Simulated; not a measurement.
## Run report: Rb₂PdCl₄, band-structure calculation

The run: band-structure calculation of Rb₂PdCl₄ (7 atoms in the cell). Method and program: DFT, PBE with spin-orbit coupling, plane waves, PAW.

The structure derives from a Materials Project entry. The geometry comes from this level: r2SCAN. Figures and captions count atoms from 1; the log counts them from 0 in places.

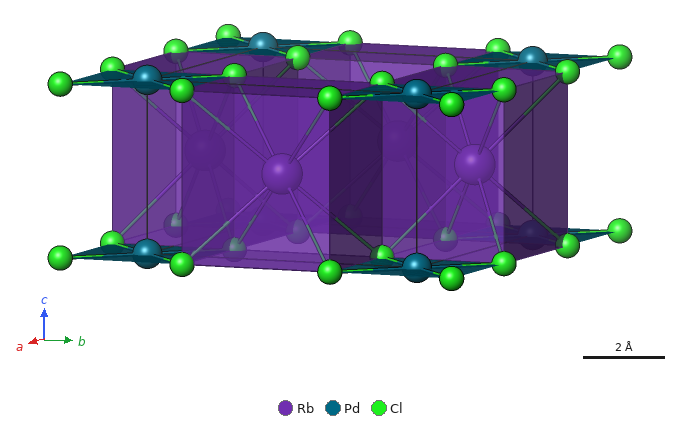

The input geometry (polyhedral view of the cell of the calculation, seen slightly off an axis; polyhedra are completed across the faces of the cell). An atom can appear more than once, as a periodic image.

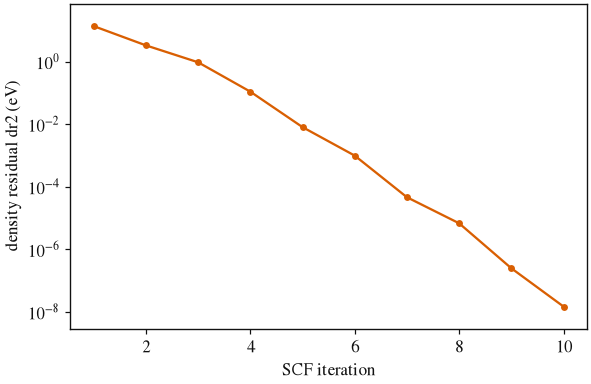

Convergence of the self-consistent field: density residual dr2 against the SCF iteration. The residual falls at every step.

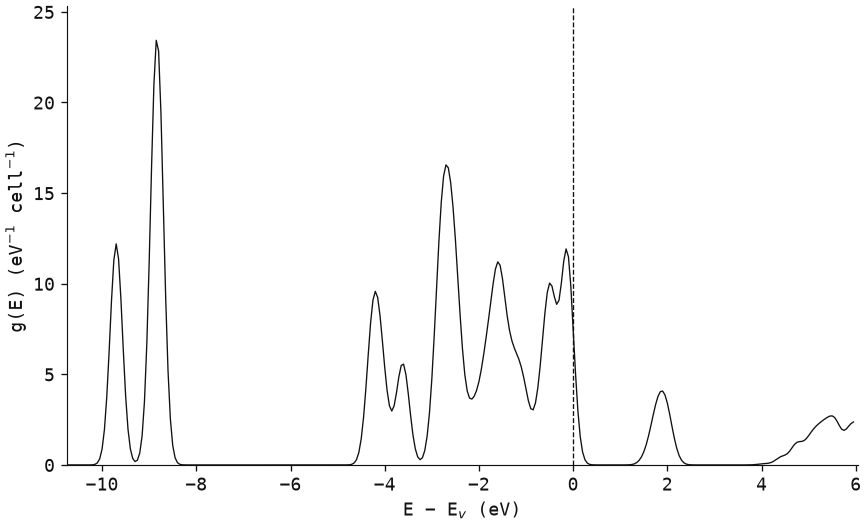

Density of states (the curve is built from the levels of the k mesh with Gaussians 0.3 eV wide, which also blur the band edges), with energies from the valence-band top. There is a gap of 1.52 eV on the k-point mesh. Small ripples come from the finite k-point mesh.

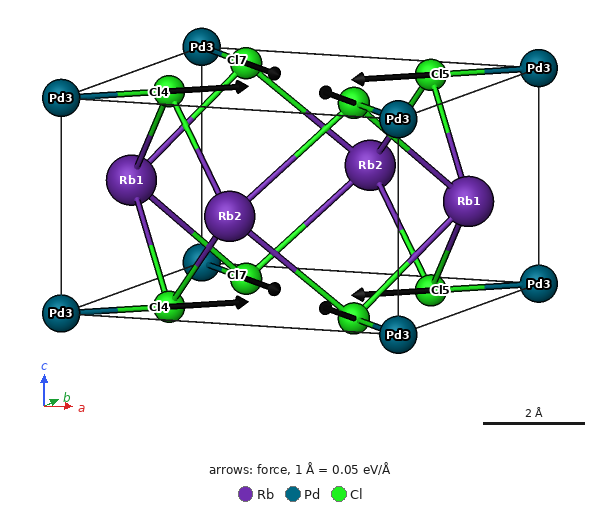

Forces on the atoms as black arrows (ball-and-stick view of the cell of the calculation, seen slightly off an axis; atoms are numbered from 1 in the order of the input). The largest act on all 4 Cl atoms (0.09 eV/Å). The geometry is not a stationary point of this energy.

The input and output of the run follow.

Input
```yaml
crystal:
  lattice:
    - [7.265603334, 0.0, 0.0]
    - [0.0, 7.265603334, 0.0]
    - [0.0, 0.0, 4.3387973576]
  atoms:
    - { symbol: Rb, position: [0.0, 0.5, 0.5] }
    - { symbol: Rb, position: [0.5, 0.0, 0.5] }
    - { symbol: Pd, position: [0.0, 0.0, 0.0] }
    - { symbol: Cl, position: [0.2259341829, 0.2259341829, 0.0] }
    - { symbol: Cl, position: [0.7740658171, 0.7740658171, 0.0] }
    - { symbol: Cl, position: [0.7740658171, 0.2259341829, 0.0] }
    - { symbol: Cl, position: [0.2259341829, 0.7740658171, 0.0] }
kpoints:
  mp_grid: { grid: [4, 4, 6] }
  band_path:
    path:
      - [0.0, 0.0, 0.0]
      - [0.0, 0.5, 0.0]
      - [0.5, 0.5, 0.0]
      - [0.0, 0.0, 0.5]
      - [0.0, 0.5, 0.5]
      - [0.5, 0.5, 0.5]
    npoints: 1
hamiltonian:
  xc: pbe
scf:
  occupations: { method: fixed }
  n_extra_bands: 10
magnetization:
  noncollinear: true
  spin_orbit: true
output:
  forces: true
  stress: true
  eigenvalues: true
```

Run as:
```bash
dft run input.yaml --threads 4 --pin off --max-ram 5529MiB --backend cpu --events-out ev --progress --plain --runs-dir out
```

Log
```
scf.n_extra_bands = 10 over 64 filled bands (N_el = 64.0): the run solves 74 bands
Engine: dft, aarch64-unknown-linux-gnu
Pseudopotentials: kind: paw_fr
Pseudopotential: Rb, paw_fr, valence charge 9, recommended cutoff 420 eV (normal), Rb.paw#standard-fr
Pseudopotential: Pd, paw_fr, valence charge 18, recommended cutoff 420 eV (normal), Pd.paw#standard-fr
Pseudopotential: Cl, paw_fr, valence charge 7, recommended cutoff 420 eV (normal), Cl.paw#standard-fr
Functional definition: PBE
  parameter kappa = 0.804
  parameter beta = 0.06672455060314922
  exchange = pbe_x(kappa = kappa, mu = beta*pi^2/3)
  correlation = pbe_c(beta = beta)
non-collinear run that drives no moment, with spin-orbit: no starting moment large enough to seed its density (crystal.atoms[].spin), no starting occupations that ask for one, no magnetisation constraint and no magnetic field, so the semilocal B_xc is pinned to zero
Crystal: 7 atoms, lattice volume = 229.041 Å³
Basis set: ecut = 420 eV, 4455 PW (Γ), exchange–correlation on 100×100×60 points (8 copies of the dense FFT grid, shifted against one another)
Bands: 74, of which v1, the nominal top of the filled ones, is band 64 counted from 1 (63 counted from 0)
Symmetry: 16 space group operations + 16 with time reversal
Magnetic group: BNS 123.340 (UNI 1000), of the structure as read, at distance tolerance 6.1e-5 Å
k-points: 24 of 96
Projection manifold: j_resolved (fully-relativistic pseudo-atomic orbitals)
Non-local potential: Rb, projectors of the file, l = 0: 3, l = 1: 4, l = 2: 4
Non-local potential: Pd, projectors of the file, l = 0: 2, l = 1: 4, l = 2: 4, l = 3: 2
Non-local potential: Cl, projectors of the file, l = 0: 2, l = 1: 4, l = 2: 4
PAW form: soft (Blöchl's): semilocal exchange-correlation on the pseudo side does not see the compensation charge
PAW one-centre angular grid: Rb, 110 points (default); XC on 64 Gauss nodes
PAW one-centre angular grid: Pd, 590 points (default); XC on 64 Gauss nodes
PAW one-centre angular grid: Cl, 110 points (default); XC on 64 Gauss nodes
Initial density: superposition of atomic densities (chi_scale 0.1, normalization cell, long waves kept (reshape's long-wave potential 0.00 eV rms))
Initial wavefunctions: pseudopotential atomic-orbital guess
Functional: x = pbe(κ = 0.804, μ = 0.2195149727645171), c = pbe(β = 0.06672455060314922)
SCF iter   1: F=—  HF=-17842.707354 eV  |F-HF|=—  |Δ(HF+E_count)|=         —  Δρ=6.35e-2  dr2=1.37e1  dr2_m=0.00e0 (ungated)  ethr=3.10e-3  |M|=0.00e0 ∫|m|=0.00e0 μB  |m|>n=0.0e0 m-floor=0.0e0 τ_xc=0.0e0  β_m=0.30  ⟨swp⟩=8.5  Hψ=3800  notcnv=0  defer=140
preconditioner: auto → Resta (q_TF=auto, 2.206 Å⁻¹)  ε∞=3.6  [insulator: Δε(μ)=1.429 eV  Ē_g=11.010 eV  n_scr=38 (ndim 8)  ℏωp=17.7 eV  f_vac=0.108  ε∞_Penn≈3.6]
spin=Noncollinear: Resta preconditioning applied to the charge; magnetization (m_x, m_y, m_z) channels mix plain (no charge-response kernel on spin).
SCF iter   2: F=—  HF=-17840.041386 eV  |F-HF|=—  |Δ(HF+E_count)|=    2.67e0  Δρ=3.31e-2  dr2=3.32e0  dr2_m=0.00e0 (ungated)  ethr=3.10e-3  |M|=0.00e0 ∫|m|=0.00e0 μB  |m|>n=0.0e0 m-floor=0.0e0 τ_xc=0.0e0  β_m=0.39  ⟨swp⟩=3.7  Hψ=1915  notcnv=0  defer=142
SCF iter   3: F=—  HF=-17838.915195 eV  |F-HF|=—  |Δ(HF+E_count)|=    1.13e0  Δρ=1.56e-2  dr2=9.56e-1  dr2_m=0.00e0 (ungated)  ethr=3.10e-3  |M|=0.00e0 ∫|m|=0.00e0 μB  |m|>n=0.0e0 m-floor=0.0e0 τ_xc=0.0e0  β_m=0.50  ⟨swp⟩=3.3  Hψ=1668  notcnv=0  defer=132
SCF iter   4: F=—  HF=-17838.503018 eV  |F-HF|=—  |Δ(HF+E_count)|=   4.12e-1  Δρ=5.07e-3  dr2=1.10e-1  dr2_m=0.00e0 (ungated)  ethr=1.49e-3  |M|=0.00e0 ∫|m|=0.00e0 μB  |m|>n=0.0e0 m-floor=0.0e0 τ_xc=0.0e0  β_m=0.75  ⟨swp⟩=4.0  Hψ=1639  notcnv=0  defer=144
SCF iter   5: F=—  HF=-17838.475302 eV  |F-HF|=—  |Δ(HF+E_count)|=   2.77e-2  Δρ=1.23e-3  dr2=8.08e-3  dr2_m=0.00e0 (ungated)  ethr=1.72e-4  |M|=0.00e0 ∫|m|=0.00e0 μB  |m|>n=0.0e0 m-floor=0.0e0 τ_xc=0.0e0  β_m=0.81  ⟨swp⟩=4.6  Hψ=1777  notcnv=0  defer=142
SCF iter   6: F=—  HF=-17838.477112 eV  |F-HF|=—  |Δ(HF+E_count)|=   1.81e-3  Δρ=4.06e-4  dr2=9.91e-4  dr2_m=0.00e0 (ungated)  ethr=1.26e-5  |M|=0.00e0 ∫|m|=0.00e0 μB  |m|>n=0.0e0 m-floor=0.0e0 τ_xc=0.0e0  β_m=0.90  ⟨swp⟩=3.2  Hψ=1265  notcnv=0  defer=144
SCF iter   7: F=—  HF=-17838.478048 eV  |F-HF|=—  |Δ(HF+E_count)|=   9.36e-4  Δρ=9.72e-5  dr2=4.63e-5  dr2_m=0.00e0 (ungated)  ethr=1.55e-6  |M|=0.00e0 ∫|m|=0.00e0 μB  |m|>n=0.0e0 m-floor=0.0e0 τ_xc=0.0e0  β_m=0.95  ⟨swp⟩=3.0  Hψ=1311  notcnv=0  defer=144
SCF iter   8: F=—  HF=-17838.477757 eV  |F-HF|=—  |Δ(HF+E_count)|=   2.91e-4  Δρ=5.28e-5  dr2=6.80e-6  dr2_m=0.00e0 (ungated)  ethr=7.24e-8  |M|=0.00e0 ∫|m|=0.00e0 μB  |m|>n=0.0e0 m-floor=0.0e0 τ_xc=0.0e0  β_m=0.93  ⟨swp⟩=2.0  Hψ=1288  notcnv=0  defer=144
SCF iter   9: F=—  HF=-17838.477755 eV  |F-HF|=—  |Δ(HF+E_count)|=   2.82e-6  Δρ=9.63e-6  dr2=2.48e-7  dr2_m=0.00e0 (ungated)  ethr=1.06e-8  |M|=0.00e0 ∫|m|=0.00e0 μB  |m|>n=0.0e0 m-floor=0.0e0 τ_xc=0.0e0  β_m=0.97  ⟨swp⟩=2.0  Hψ=1556  notcnv=0  defer=144
SCF iter  10: F=-17838.477755 eV  HF=-17838.477755 eV  |F-HF|=6.66e-9  |Δ(HF+E_count)|=   1.24e-8  Δρ=2.11e-6  dr2=1.48e-8  dr2_m=0.00e0 (ungated)  ethr=1.56e-10  |M|=0.00e0 ∫|m|=0.00e0 μB  |m|>n=0.0e0 m-floor=0.0e0 τ_xc=0.0e0  ⟨swp⟩=20.3  Hψ=5550  notcnv=0
SCF 1 converged in 10 iterations: F = -17838.477755 eV  dr2 = 1.48e-8
  greatest PAW one-centre occupation: 0.999 electrons in one spin orbital (limit 2), on the Pd atom at site 2 (counted from 0), in its partial waves of l = 0
NSCF: frozen V_eff on 6 k-points
SCF converged after 10 iterations
Magnetization: |M| = 0.0000 μB,  M = (+0.0000, +0.0000, +0.0000) μB
Absolute magnetization: 0.0000 μB (∫|m|)
  site 0: m = (+0.0000, +0.0000, +0.0000) μB, |m| = 0.0000 μB  (R = 1.39 Å)
  site 1: m = (+0.0000, +0.0000, +0.0000) μB, |m| = 0.0000 μB  (R = 1.39 Å)
  site 2: m = (+0.0000, +0.0000, +0.0000) μB, |m| = 0.0000 μB  (R = 0.96 Å)
  site 3: m = (+0.0000, +0.0000, +0.0000) μB, |m| = 0.0000 μB  (R = 0.96 Å)
  site 4: m = (+0.0000, +0.0000, +0.0000) μB, |m| = 0.0000 μB  (R = 0.96 Å)
  site 5: m = (+0.0000, +0.0000, +0.0000) μB, |m| = 0.0000 μB  (R = 0.96 Å)
  site 6: m = (+0.0000, +0.0000, +0.0000) μB, |m| = 0.0000 μB  (R = 0.96 Å)
Free energy (F): -17838.477755 eV
Harris-Foulkes:  -17838.477755 eV  (|F-HF|=6.66e-9)
Internal energy: -17838.477755 eV  (E = F + TS)
E sigma→0 (E₀):  -17838.477755 eV
Fermi energy:    2.456785 eV
--- Per-component energies (eV) ---
  E_band       = -689.863824
  E_kinetic    = 1544.102516
  E_local      = -6897.939108  (includes V_loc(G=0)·N_el)
  E_nonlocal   = 677.002686
  E_hartree    = 2675.864358
  E_xc         = -858.968516
  E_vxc        = -974.200493  (∫ρ·V_xc dr)
  E_paw        = -11626.022231  (= ΣΔE_a)
  E_vpaw       = -390.561975  (= ΣTr[D̂ρ^β])
  E_aug_tail   = 0.000562  (compensation charges beyond the density's cutoff)
  E_ewald      = -3352.518022
  E_smearing   = -0.000000  (= −TS)
  E_closure    = -0.000000  (closes the sum)
  Σ components = -17838.477755   (vs F -17838.477755, Δ=0.00e0)
--- Forces (eV/Å), atoms counted from 1 ---
  atom   1  Rb     0.00000000    -0.00000000     0.00000000
  atom   2  Rb     0.00000000    -0.00000000    -0.00000000
  atom   3  Pd     0.00000000     0.00000000     0.00000000
  atom   4  Cl     0.06091434     0.06091434     0.00000000
  atom   5  Cl    -0.06091434    -0.06091434    -0.00000000
  atom   6  Cl    -0.06091434     0.06091434     0.00000000
  atom   7  Cl     0.06091434    -0.06091434    -0.00000000
  max |Σ_I F_I| component: 2.08e-17 eV/Å
--- Stress (GPa, compression-positive) ---
        0.856394       0.000000       0.000000
        0.000000       0.856394       0.000000
        0.000000       0.000000       0.787687
  P = ⅓ Tr σ = 0.8335 GPa (8.335 kbar)
--- Band table (eV; the first three rows and the last of 24) ---
  k-point 0: bands = ["-80.8646", "-80.8646", "-49.7393", "-49.7393", "-45.5501", "-45.5501", "-44.8640", "-44.8640", "-22.5333", "-22.5333", "-22.5294", "-22.5294", "-11.8251", "-11.8251", "-11.4391", "-11.4391", "-11.4303", "-11.4303", "-11.3152", "-11.3152", "-7.2446", "-7.2446", "-7.1690", "-7.1690", "-6.4159", "-6.4159", "-6.3407", "-6.3407", "-6.3055", "-6.3055", "-6.2792", "-6.2792", "-1.8473", "-1.8473", "-1.7113", "-1.7113", "-1.4205", "-1.4205", "-0.3561", "-0.3561", "-0.3542", "-0.3542", "-0.0755", "-0.0755", "-0.0062", "-0.0062", "0.5674", "0.5674", "1.0523", "1.0523", "1.1131", "1.1131", "1.2033", "1.2033", "1.5091", "1.5091", "1.6571", "1.6571", "1.7312", "1.7312", "2.2781", "2.2781", "2.3798", "2.3798", "4.5631", "4.5631", "6.5193", "6.5193", "8.0382", "8.0382", "9.3361", "9.3361", "9.5470", "9.5470"]
  k-point 1: bands = ["-80.8646", "-80.8646", "-49.7393", "-49.7393", "-45.5501", "-45.5501", "-44.8641", "-44.8641", "-22.5302", "-22.5302", "-22.5266", "-22.5266", "-11.8294", "-11.8294", "-11.4221", "-11.4221", "-11.4124", "-11.4124", "-11.3066", "-11.3066", "-7.2394", "-7.2394", "-7.2100", "-7.2100", "-6.4005", "-6.4005", "-6.3518", "-6.3518", "-6.3478", "-6.3478", "-6.3340", "-6.3340", "-1.8233", "-1.8233", "-1.7052", "-1.7052", "-1.3278", "-1.3278", "-0.3796", "-0.3796", "-0.3724", "-0.3724", "-0.1195", "-0.1195", "-0.0582", "-0.0582", "0.3156", "0.3156", "0.9096", "0.9096", "1.0803", "1.0803", "1.1726", "1.1726", "1.5279", "1.5279", "1.7822", "1.7822", "1.7933", "1.7933", "2.2741", "2.2741", "2.3562", "2.3562", "4.5690", "4.5690", "6.8853", "6.8853", "8.4167", "8.4167", "8.5815", "8.5815", "9.9011", "9.9011"]
  k-point 2: bands = ["-80.8646", "-80.8646", "-49.7394", "-49.7394", "-45.5501", "-45.5501", "-44.8643", "-44.8643", "-22.5240", "-22.5240", "-22.5211", "-22.5211", "-11.8384", "-11.8384", "-11.3876", "-11.3876", "-11.3758", "-11.3758", "-11.2893", "-11.2893", "-7.2942", "-7.2942", "-7.2291", "-7.2291", "-6.4785", "-6.4785", "-6.4048", "-6.4048", "-6.3658", "-6.3658", "-6.3578", "-6.3578", "-1.7749", "-1.7749", "-1.6938", "-1.6938", "-1.1539", "-1.1539", "-0.4316", "-0.4316", "-0.4129", "-0.4129", "-0.2016", "-0.2016", "-0.1553", "-0.1553", "-0.0973", "-0.0973", "0.6452", "0.6452", "1.0239", "1.0239", "1.1178", "1.1178", "1.5661", "1.5661", "1.8900", "1.8900", "1.9807", "1.9807", "2.3146", "2.3146", "2.3265", "2.3265", "4.5809", "4.5809", "7.4434", "7.4434", "7.7730", "7.7730", "9.5567", "9.5567", "9.8779", "9.8779"]
  k-point 23: bands = ["-80.8646", "-80.8646", "-49.7394", "-49.7394", "-45.5501", "-45.5501", "-44.8644", "-44.8644", "-22.5196", "-22.5196", "-22.5196", "-22.5196", "-11.7328", "-11.7328", "-11.4018", "-11.4018", "-11.3891", "-11.3891", "-11.3554", "-11.3554", "-7.2757", "-7.2757", "-7.2707", "-7.2707", "-6.4533", "-6.4533", "-6.4498", "-6.4498", "-6.3841", "-6.3841", "-6.3702", "-6.3702", "-1.9093", "-1.9093", "-1.4637", "-1.4637", "-1.1773", "-1.1773", "-0.4727", "-0.4727", "-0.4204", "-0.4204", "-0.1197", "-0.1197", "-0.1142", "-0.1142", "0.1821", "0.1821", "0.6559", "0.6559", "0.8263", "0.8263", "0.8917", "0.8917", "1.0026", "1.0026", "1.9529", "1.9529", "2.0083", "2.0083", "2.2516", "2.2516", "2.4264", "2.4264", "4.0570", "4.0570", "7.7870", "7.7870", "9.4364", "9.4364", "9.9559", "9.9559", "9.9583", "9.9583"]
```

Key numbers

| quantity | value |
| --- | --- |
| outcome | converged |
| space group (tolerance 0.01 Å) | P4/mmm (123) |
| electrons treated | 64 |
| free energy | −17838.4778 eV |
| Fermi energy | 2.457 eV |
| gap on the k-point mesh | 1.52 eV |
| net moment of the cell | 0.00 μB |
| integrated absolute moment | 0.00 μB |
| pressure | 0.83 GPa |
| largest force (length of the vector) | 0.086 eV/Å |
| hardware | 4 threads of Arm Neoverse V2, 24 GiB of memory available, shared host |
| wall time | 29 s (CPU time 1.9 min) |
| peak memory | 1.5 GiB |
